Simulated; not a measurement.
# BSi+ (triplet): correlated methods under varied settings at distance Si1–B2 = 2.517 Å

Aim: run BSi+ (triplet) at one geometry under a spread of methods and options, and see what each costs and gives.

Method: the settings change from run to run; program: unnamed code, Gaussian basis.

17 further runs of the same task are left out: 1 for a known fault of the program, 13 that didn't finish, 3 set aside as unsound or not needed.

## Step 1: The system

The geometry derives from a PBE0/def2-TZVP stationary point (not a proven minimum). One bond is set to the value named and the two fragments are kept rigid.

2 atoms, charge 1, spin multiplicity 3.

Atoms are counted from 1 here; the program's logs count them from 0.

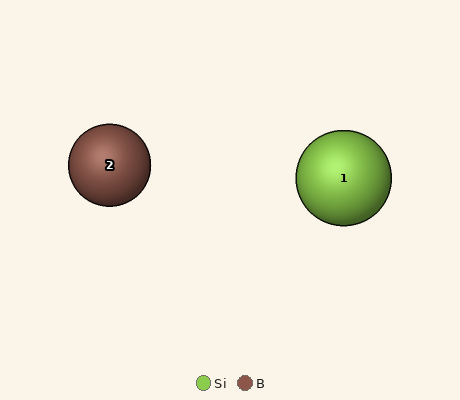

The geometry (silicon green, boron brown); atoms are numbered from 1 in the order of the file.

## Step 2: MP2 on UHF/def2-mTZVP

in.yaml

```yaml
crystal:
  periodic: [false, false, false]
  atoms:
    - {symbol: Si, position_ang: [0.000000, 0.000000, 0.000000]}
    - {symbol: B, position_ang: [0.000000, 0.000000, 2.517000]}
basis:
  gaussian: {orbitals: def2-mTZVP}
total_charge: 1
magnetization: {spin_polarized: true, initial_magnetization: 2}
correlation: {method: mp2, electrons: valence}
```

On the command line:

```
$ dft run in.yaml --threads 1 --pin off --events-out ev --progress --plain --max-ram 2393MiB
```

Output:

```text
Functional definition: HF
  name "HF"
  cite "Fock, Z. Phys. 61, 126 (1930) doi:10.1007/BF01340294"
  parent pbe
  exchange = exact_x
  correlation = 0
354 factors; integrals over basis functions are off by at most 4.6e-4 eV
mean field evaluation 1: about -8520.7089 eV, gradient 4.7e0 eV
mean field evaluation 2: about -8520.7113 eV, gradient 4.7e0 eV
mean field evaluation 4: about -8521.2613 eV, gradient 1.5e0 eV
mean field evaluation 8: about -8521.4185 eV, gradient 1.5e-1 eV
mean field evaluation 16: about -8521.4201 eV, gradient 3.1e-2 eV
mean field evaluation 32: about -8521.4195 eV, gradient 1.7e-1 eV
mean field -8521.42012627 eV, -313.1564136142 hartree, gradient 6.4e-6 eV, S^2 2.044771; 6 other end points of the search recorded, 0 dependent functions left out
6 core orbitals not correlated: weight in the atoms' cores, before any rotation towards them, 1.000 or more for the frozen orbitals, at most 0.000 for the correlated occupied ones
reference -8521.42012627 eV, -313.1564136142 hartree; 4, 2 occupied and 31, 33 virtual orbitals, 354 factors
second order -2.12796649 eV of doubles, -0.00000000 eV of singles
Total energy: -8523.54809276 eV, -313.2346149405 hartree
```

Run time: 0.39 s. Hardware: 1 thread of Arm Neoverse V1, shared host.

From the report: ⟨S²⟩ of the determinant 2.045 (pure triplet: 2.00).

## Step 3: CISD/cc-pVDZ

in.yaml

```yaml
crystal:
  periodic: [false, false, false]
  atoms:
    - {symbol: Si, position_ang: [0.000000, 0.000000, 0.000000]}
    - {symbol: B, position_ang: [0.000000, 0.000000, 2.517000]}
basis:
  gaussian: {orbitals: cc-pVDZ}
total_charge: 1
magnetization: {spin_polarized: false, initial_magnetization: 2}
hamiltonian: {pseudopotentials: {relativity: none}}
correlation: {active_space: {ras: {orbitals: [2, 2, 22], electrons: 6, max_holes: 2, max_particles: 2}, fixed_orbitals: true}}
output: {forces: true}
```

Launched as before.

Output:

```text
Functional definition: HF
  name "HF"
  cite "Fock, Z. Phys. 61, 126 (1930) doi:10.1007/BF01340294"
  parent pbe
  exchange = exact_x
  correlation = 0
318 factors; integrals over basis functions are off by at most 1.5e-3 eV
mean field evaluation 1: about -8520.6965 eV, gradient 3.3e0 eV
mean field evaluation 2: about -8520.7456 eV, gradient 3.4e0 eV
mean field evaluation 4: about -8521.0550 eV, gradient 1.1e0 eV
mean field evaluation 8: about -8521.1576 eV, gradient 5.1e-1 eV
mean field evaluation 16: about -8521.1844 eV, gradient 4.5e-6 eV
mean field evaluation 32: about -8521.1844 eV, gradient 2.4e-5 eV
mean field evaluation 64: about -8521.1831 eV, gradient 2.5e-1 eV
mean field evaluation 96: about -8515.5044 eV, gradient 2.8e0 eV
mean field -8521.18441428 eV, -313.1477513585 hartree, gradient 1.9e-6 eV, S^2 2.000000; 10 other end points of the search recorded, 0 dependent functions left out
reference -8521.18441428 eV, -313.1477513585 hartree; 10, 8 occupied and 22, 24 virtual orbitals, 318 factors
state -8524.57993350 eV, -313.2725343883 hartree
the calculation of the forces begins
Total energy: -8524.57993350 eV, -313.2725343883 hartree
Atom 0 at     0.000000     0.000000     0.000000 Å, force    -0.000000    -0.000000     0.947274 eV/Å
Atom 1 at     0.000000     0.000000     2.517000 Å, force     0.000000     0.000000    -0.947274 eV/Å
Dipole moment:     0.000000    -0.000000     0.319043 e Å
```

It took 1.2 s on 1 thread of Arm Neoverse V1, shared host.

From the report: 5,296 determinants.

## Step 4: NEVPT2(4,4)/def2-SVP

in.yaml

```yaml
crystal:
  periodic: [false, false, false]
  atoms:
    - {symbol: Si, position_ang: [0.000000, 0.000000, 0.000000]}
    - {symbol: B, position_ang: [0.000000, 0.000000, 2.517000]}
basis:
  gaussian: {orbitals: def2-SVP}
total_charge: 1
magnetization: {spin_polarized: false, initial_magnetization: 2}
correlation: {method: sc_nevpt2, electrons: outside_noble_gas, active_space: {window: {electrons: 4, orbitals: 4}}}
output: {forces: true}
```

Same command.

Output:

```text
Functional definition: HF
  name "HF"
  cite "Fock, Z. Phys. 61, 126 (1930) doi:10.1007/BF01340294"
  parent pbe
  exchange = exact_x
  correlation = 0
310 factors; integrals over basis functions are off by at most 1.0e-3 eV
mean field evaluation 1: about -8517.2493 eV, gradient 3.5e0 eV
mean field evaluation 2: about -8517.2531 eV, gradient 3.5e0 eV
mean field evaluation 4: about -8517.5693 eV, gradient 1.2e0 eV
mean field evaluation 8: about -8517.7113 eV, gradient 5.8e-1 eV
mean field evaluation 16: about -8517.7421 eV, gradient 4.5e-5 eV
mean field evaluation 32: about -8516.5798 eV, gradient 1.5e0 eV
mean field evaluation 64: about -8517.6082 eV, gradient 1.5e0 eV
mean field evaluation 96: about -8515.5480 eV, gradient 7.8e0 eV
mean field -8517.74213050 eV, -313.0212497628 hartree, gradient 2.2e-6 eV, S^2 2.000000; 10 other end points of the search recorded, 0 dependent functions left out
reference -8517.74213050 eV, -313.0212497628 hartree; 10, 8 occupied and 22, 24 virtual orbitals, 310 factors
state -8518.20067142 eV, -313.0381008308 hartree
state -8518.20067142 eV, -313.0381008308 hartree; corrected -8520.27454848 eV, -313.1143144072 hartree
state -8518.17348146 eV, -313.0371016181 hartree
state -8518.17348146 eV, -313.0371016181 hartree; corrected -8520.21600826 eV, -313.1121630938 hartree
state -8518.20067142 eV, -313.0381008308 hartree; corrected -8520.27454848 eV, -313.1143144072 hartree
state -8518.20013119 eV, -313.0380809778 hartree
state -8518.20013119 eV, -313.0380809778 hartree; corrected -8520.27169177 eV, -313.1142094249 hartree
state -8518.20067142 eV, -313.0381008308 hartree; corrected -8520.27454848 eV, -313.1143144072 hartree
the calculation of the forces begins
Total energy: -8520.27454848 eV, -313.1143144072 hartree
Atom 0 at     0.000000     0.000000     0.000000 Å, force    -0.000000    -0.000000     1.132829 eV/Å
Atom 1 at     0.000000     0.000000     2.517000 Å, force     0.000000    -0.000000    -1.132829 eV/Å
Dipole moment:     0.000000     0.000000     0.367931 e Å
```

Run time: 1.3 s. Hardware: 1 thread of Arm Neoverse V1, shared host.

From the report: 18 determinants; active occupations 1.96, 1.00, 1.00, 0.04.

## Step 5: CCSDT/STO-3G

in.yaml

```yaml
crystal:
  periodic: [false, false, false]
  atoms:
    - {symbol: Si, position_ang: [0.000000, 0.000000, 0.000000]}
    - {symbol: B, position_ang: [0.000000, 0.000000, 2.517000]}
basis:
  gaussian: {orbitals: STO-3G}
total_charge: 1
magnetization: {spin_polarized: false, initial_magnetization: 2}
hamiltonian: {xc: {name: B3LYP}}
correlation: {method: ccsdt, electrons: valence, diis_vectors: 2}
output: {forces: true}
```

The command is unchanged.

Output:

```text
Functional definition: B3LYP
  name "B3LYP"
  cite "Stephens, Devlin, Chabalowski & Frisch, J. Phys. Chem. 98, 11623 (1994) doi:10.1021/j100096a001"
  cite "Becke, Phys. Rev. A 38, 3098 (1988) doi:10.1103/PhysRevA.38.3098"
  cite "Lee, Yang & Parr, Phys. Rev. B 37, 785 (1988) doi:10.1103/PhysRevB.37.785"
  cite "Vosko, Wilk & Nusair, Can. J. Phys. 58, 1200 (1980) doi:10.1139/p80-159"
  parameter a0 = 0.2
  parameter ax = 0.72
  parameter ac = 0.81
  exchange = (1 - a0 - ax)*slater_x + ax*b88_x + a0*exact_x
  correlation = (1 - ac)*vwn_rpa_c + ac*lyp_c
214 factors; integrals over basis functions are off by at most 3.2e-8 eV
mean field evaluation 1: about -8438.1195 eV, gradient 1.3e1 eV
mean field evaluation 2: about -8438.1155 eV, gradient 1.2e1 eV
mean field evaluation 4: about -8438.3507 eV, gradient 1.2e1 eV
mean field evaluation 8: about -8440.1425 eV, gradient 1.2e-1 eV
mean field evaluation 16: about -8440.1422 eV, gradient 6.5e-6 eV
mean field evaluation 32: about -8438.0678 eV, gradient 1.3e0 eV
mean field -8440.14221400 eV, -310.1695054306 hartree, gradient 6.3e-6 eV, S^2 2.000000; 2 other end points of the search recorded, 0 dependent functions left out
mean field evaluation 64: about -8423.4138 eV, gradient 2.2e-1 eV
mean field evaluation 96: about -8422.7927 eV, gradient 4.5e0 eV
6 core orbitals not correlated: weight in the atoms' cores, before any rotation towards them, 1.000 or more for the frozen orbitals, at most 0.000 for the correlated occupied ones
reference -8422.64447634 eV, -309.5264754319 hartree; 4, 2 occupied and 4, 6 virtual orbitals, 214 factors
second order -1.54676661 eV of doubles, -0.26746395 eV of singles
cycle   1  -2.25332965 eV  change   -4.3e-1 eV  update   9.2e-2
cycle   2  -2.56845573 eV  change   -3.2e-1 eV  update   4.6e-2
cycle   3  -2.69899303 eV  change   -1.3e-1 eV  update   2.6e-2
cycle   4  -2.72013345 eV  change   -2.1e-2 eV  update   9.8e-3
cycle   5  -2.73587367 eV  change   -1.6e-2 eV  update   6.7e-3
cycle   6  -2.73437052 eV  change    1.5e-3 eV  update   3.0e-3
cycle   7  -2.73273690 eV  change    1.6e-3 eV  update   2.1e-3
cycle   8  -2.73164347 eV  change    1.1e-3 eV  update   1.3e-3
cycle   9  -2.73084771 eV  change    8.0e-4 eV  update   9.0e-4
cycle  10  -2.73082222 eV  change    2.5e-5 eV  update   6.4e-4
cycle  11  -2.73047666 eV  change    3.5e-4 eV  update   3.8e-4
cycle  12  -2.73058790 eV  change   -1.1e-4 eV  update   2.5e-4
cycle  13  -2.73058861 eV  change   -7.1e-7 eV  update   1.5e-4
cycle  14  -2.73062701 eV  change   -3.8e-5 eV  update   1.0e-4
cycle  15  -2.73061218 eV  change    1.5e-5 eV  update   7.5e-5
cycle  16  -2.73061689 eV  change   -4.7e-6 eV  update   6.1e-5
cycle  17  -2.73060181 eV  change    1.5e-5 eV  update   4.7e-5
cycle  18  -2.73058330 eV  change    1.9e-5 eV  update   3.7e-5
cycle  19  -2.73056616 eV  change    1.7e-5 eV  update   2.8e-5
cycle  20  -2.73055983 eV  change    6.3e-6 eV  update   2.0e-5
cycle  21  -2.73055755 eV  change    2.3e-6 eV  update   1.4e-5
cycle  22  -2.73055921 eV  change   -1.7e-6 eV  update   9.5e-6
cycle  23  -2.73056225 eV  change   -3.0e-6 eV  update   6.9e-6
cycle  24  -2.73056517 eV  change   -2.9e-6 eV  update   5.3e-6
cycle  25  -2.73056761 eV  change   -2.4e-6 eV  update   4.2e-6
cycle  26  -2.73056948 eV  change   -1.9e-6 eV  update   3.3e-6
cycle  27  -2.73057099 eV  change   -1.5e-6 eV  update   2.6e-6
cycle  28  -2.73057193 eV  change   -9.3e-7 eV  update   2.0e-6
cycle  29  -2.73057226 eV  change   -3.3e-7 eV  update   1.5e-6
cycle  30  -2.73057217 eV  change    9.0e-8 eV  update   1.1e-6
cycle  31  -2.73057167 eV  change    5.0e-7 eV  update   7.9e-7
cycle  32  -2.73057145 eV  change    2.2e-7 eV  update   5.9e-7
cycle  33  -2.73057130 eV  change    1.5e-7 eV  update   4.4e-7
the calculation of the forces begins
Total energy: -8425.37504764 eV, -309.6268220764 hartree
Atom 0 at     0.000000     0.000000     0.000000 Å, force     0.000000     0.000000     2.154989 eV/Å
Atom 1 at     0.000000     0.000000     2.517000 Å, force    -0.000000    -0.000000    -2.154989 eV/Å
Dipole moment:     0.000000     0.000000     0.249449 e Å
```

Wall time 1.7 s (1 thread of Arm Neoverse V1, shared host).

From the report: correlation -2.7306 eV; T1 0.035; largest double amplitude 0.15. The orbitals are Kohn-Sham ones, so correlation energy and T1 don't compare with those on Hartree-Fock orbitals.

## Step 6: CCSDT(Q)/B on ROHF/def2-SVP

in.yaml

```yaml
crystal:
  periodic: [false, false, false]
  atoms:
    - {symbol: Si, position_ang: [0.000000, 0.000000, 0.000000]}
    - {symbol: B, position_ang: [0.000000, 0.000000, 2.517000]}
basis:
  gaussian: {orbitals: def2-SVP}
total_charge: 1
magnetization: {spin_polarized: false, initial_magnetization: 2}
correlation: {method: ccsdt_q_b, electrons: outside_noble_gas}
output: {forces: true}
```

The command is unchanged.

Output:

```text
Functional definition: HF
  name "HF"
  cite "Fock, Z. Phys. 61, 126 (1930) doi:10.1007/BF01340294"
  parent pbe
  exchange = exact_x
  correlation = 0
497 factors; integrals over basis functions are off by at most 1.8e-7 eV
mean field evaluation 1: about -8517.2493 eV, gradient 3.5e0 eV
mean field evaluation 2: about -8517.2531 eV, gradient 3.5e0 eV
mean field evaluation 4: about -8517.5693 eV, gradient 1.2e0 eV
mean field evaluation 8: about -8517.7113 eV, gradient 5.8e-1 eV
mean field evaluation 16: about -8517.7421 eV, gradient 4.5e-5 eV
mean field evaluation 32: about -8517.7289 eV, gradient 1.3e0 eV
mean field evaluation 64: about -8517.6510 eV, gradient 1.2e0 eV
mean field evaluation 96: about -8517.6527 eV, gradient 2.1e0 eV
mean field evaluation 128: about -8506.8123 eV, gradient 1.4e1 eV
mean field evaluation 160: about -8515.7653 eV, gradient 6.0e0 eV
mean field evaluation 192: about -8515.0398 eV, gradient 1.7e0 eV
mean field evaluation 224: about -8512.4902 eV, gradient 5.8e-2 eV
mean field evaluation 256: about -8510.8374 eV, gradient 1.6e-1 eV
mean field evaluation 288: about -8514.2800 eV, gradient 9.7e-2 eV
mean field evaluation 320: about -8514.2679 eV, gradient 7.5e0 eV
mean field evaluation 352: about -8511.4759 eV, gradient 1.1e0 eV
mean field evaluation 384: about -8516.0877 eV, gradient 5.2e-3 eV
mean field evaluation 416: about -8509.1355 eV, gradient 1.3e1 eV
mean field evaluation 448: about -8515.3148 eV, gradient 9.1e0 eV
mean field evaluation 480: about -8517.7066 eV, gradient 5.8e-1 eV
mean field evaluation 512: about -8516.0877 eV, gradient 3.1e-4 eV
mean field evaluation 544: about -8510.6275 eV, gradient 1.2e1 eV
mean field evaluation 576: about -8512.9986 eV, gradient 6.5e0 eV
mean field evaluation 608: about -8516.6393 eV, gradient 2.8e-6 eV
mean field -8517.74213603 eV, -313.0212499660 hartree, gradient 2.2e-6 eV, S^2 2.000000; 14 other end points of the search recorded, 0 dependent functions left out
mean field evaluation 640: about -8517.9263 eV, gradient 6.4e-1 eV
determinant -8517.74213603 eV, -313.0212499660 hartree, with singles and doubles -8521.25969098 eV, -313.1505177262 hartree
determinant -8516.63926326 eV, -312.9807201392 hartree, with singles and doubles -8520.31178572 eV, -313.1156828504 hartree
determinant -8516.33769673 eV, -312.9696377738 hartree, with singles and doubles -8520.36282975 eV, -313.1175586840 hartree
determinant -8516.08765250 eV, -312.9604488178 hartree, with singles and doubles -8519.43592461 eV, -313.0834955484 hartree
determinant -8514.34511646 eV, -312.8964117995 hartree, with singles and doubles -8518.64628528 eV, -313.0544768382 hartree
determinant -8514.28030027 eV, -312.8940298484 hartree, with singles and doubles -8517.69045963 eV, -313.0193508934 hartree
6 core orbitals not correlated: weight in the atoms' cores, before any rotation towards them, 1.000 or more for the frozen orbitals, at most 0.000 for the correlated occupied ones
reference -8517.74213603 eV, -313.0212499660 hartree; 4, 2 occupied and 22, 24 virtual orbitals, 497 factors
second order -2.29833754 eV of doubles, -0.12104516 eV of singles
cycle   1  -3.04012897 eV  change   -6.2e-1 eV  update   9.5e-2
cycle   2  -3.50527735 eV  change   -4.7e-1 eV  update   5.5e-2
cycle   3  -3.60584149 eV  change   -1.0e-1 eV  update   3.3e-2
cycle   4  -3.66997751 eV  change   -6.4e-2 eV  update   2.2e-2
cycle   5  -3.69486009 eV  change   -2.5e-2 eV  update   1.3e-2
cycle   6  -3.69368458 eV  change    1.2e-3 eV  update   7.3e-3
cycle   7  -3.69698086 eV  change   -3.3e-3 eV  update   4.1e-3
cycle   8  -3.70116209 eV  change   -4.2e-3 eV  update   2.3e-3
cycle   9  -3.70093685 eV  change    2.3e-4 eV  update   1.3e-3
cycle  10  -3.70028941 eV  change    6.5e-4 eV  update   6.6e-4
cycle  11  -3.70030204 eV  change   -1.3e-5 eV  update   3.5e-4
cycle  12  -3.70045072 eV  change   -1.5e-4 eV  update   1.8e-4
cycle  13  -3.70052832 eV  change   -7.8e-5 eV  update   7.7e-5
cycle  14  -3.70052963 eV  change   -1.3e-6 eV  update   4.0e-5
cycle  15  -3.70049812 eV  change    3.2e-5 eV  update   2.3e-5
cycle  16  -3.70049473 eV  change    3.4e-6 eV  update   1.2e-5
cycle  17  -3.70049006 eV  change    4.7e-6 eV  update   7.2e-6
cycle  18  -3.70049285 eV  change   -2.8e-6 eV  update   3.2e-6
cycle  19  -3.70049593 eV  change   -3.1e-6 eV  update   1.7e-6
cycle  20  -3.70049685 eV  change   -9.3e-7 eV  update   8.7e-7
cycle  21  -3.70049717 eV  change   -3.1e-7 eV  update   4.6e-7
perturbative correction -0.00698500 eV, -0.0002566941 hartree
the calculation of the forces begins
Total energy: -8521.44961819 eV, -313.1574974226 hartree
Atom 0 at     0.000000     0.000000     0.000000 Å, force    -0.000000     0.000000     1.162809 eV/Å
Atom 1 at     0.000000     0.000000     2.517000 Å, force    -0.000000    -0.000000    -1.162809 eV/Å
Dipole moment:    -0.000000    -0.000000     0.292552 e Å
```

Run time: 18 s. Hardware: 1 thread of Arm Neoverse V1, shared host; peak memory 0.26 GiB.

From the report: correlation -3.7075 eV; T1 0.073; largest double amplitude 0.13.

## Step 7: All runs side by side

| level | correlated | functions | energy (eV) | time |
| --- | --- | --- | --- | --- |
| MP2 on UHF/def2-mTZVP | valence | 41 | -8523.5481 | 0.39 s |
| CISD/cc-pVDZ | valence | 32 | -8524.5799 | 1.2 s |
| NEVPT2(4,4)/def2-SVP | outside noble gas | 32 | -8520.2745 | 1.3 s |
| CCSDT/STO-3G (on B3LYP orbitals) | valence | 14 | -8425.3750 | 1.7 s |
| CCSDT(Q)/B on ROHF/def2-SVP | outside noble gas | 32 | -8521.4496 | 18 s |

## Step 8: What came out

| quantity | value |
| --- | --- |
| runs | 5 |
| quickest | MP2 on UHF/def2-mTZVP, 0.39 s |
| slowest | CCSDT(Q)/B on ROHF/def2-SVP, 18 s |

In words: Total energies in different bases, with other cores or another treatment of relativity can't be set against each other. CCSDT(Q)/B on ROHF/def2-SVP took 46 times as long as MP2 on UHF/def2-mTZVP; the jobs differ in more than the method.
